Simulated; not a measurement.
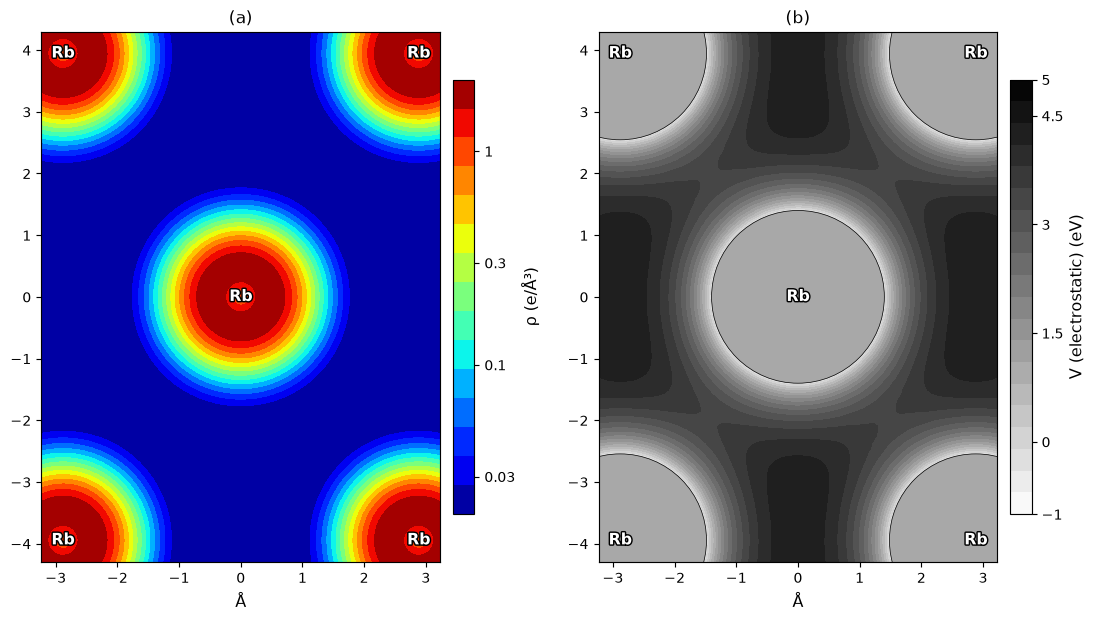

Figure. Rb. (a) valence pseudo-density; (b) electrostatic potential energy of an electron on the (101̄) plane of the conventional cell. Grey discs cover the atomic cores in the potential map.

Space group I4/mmm; changed on purpose from its base cell (engineering shear strain xy +0.0000, equal normal strain along x and y +0.0700); computed without spin polarisation.

Level of theory: DFT LDA, scalar-relativistic, plane waves, PAW.

Core electrons are frozen (PAW), and the valence fields are smoothed inside the atomic spheres.

Input file:

```
crystal:
  lattice:
    - [-2.8826298374, 2.8826298374, 2.694046577]
    - [2.8826298374, -2.8826298374, 2.694046577]
    - [2.8826298374, 2.8826298374, -2.694046577]
  atoms:
    - { symbol: Rb, position: [0.0, 0.0, 0.0] }
basis:
  ecutwfc: 420
kpoints:
  mp_grid: { grid: [12, 12, 12] }
hamiltonian:
  xc: lda
scf:
  occupations: { method: gaussian, width: 0.15 }
output:
  forces: true
  stress: true
  eigenvalues: true
  write_density: true
  write_potential: true
  elf: true
  volumetric_format: npy
```

Launched as:

```sh
dft run input.yaml --threads 1 --pin off --max-ram 2048MiB --backend cpu --events-out ev --progress --plain --runs-dir out
```

Below, planes, directions and counts refer to the conventional cell (a = 5.77 Å, b = 5.77 Å, c = 5.39 Å, α = 90.00°, β = 90.00°, γ = 90.00°).

What does the map show?

- The section cuts through Rb sites.
- Rb–Rb (4.89 Å): the density is about 0.01 e/Å³ at the midpoint.
- Between the atoms the lowest density in this plane is 0.01 e/Å³.
- Outside the cores the potential energy rises away from the atoms and is highest about 2.9 Å from the nearest atoms; its zero is arbitrary.

The LDA single point behind this took 5.7 s of wall time on one thread of Intel Xeon Platinum 8488C (Sapphire Rapids), with a peak memory of 0.46 GiB. The host was shared, so the time is rough. The program was a development build.
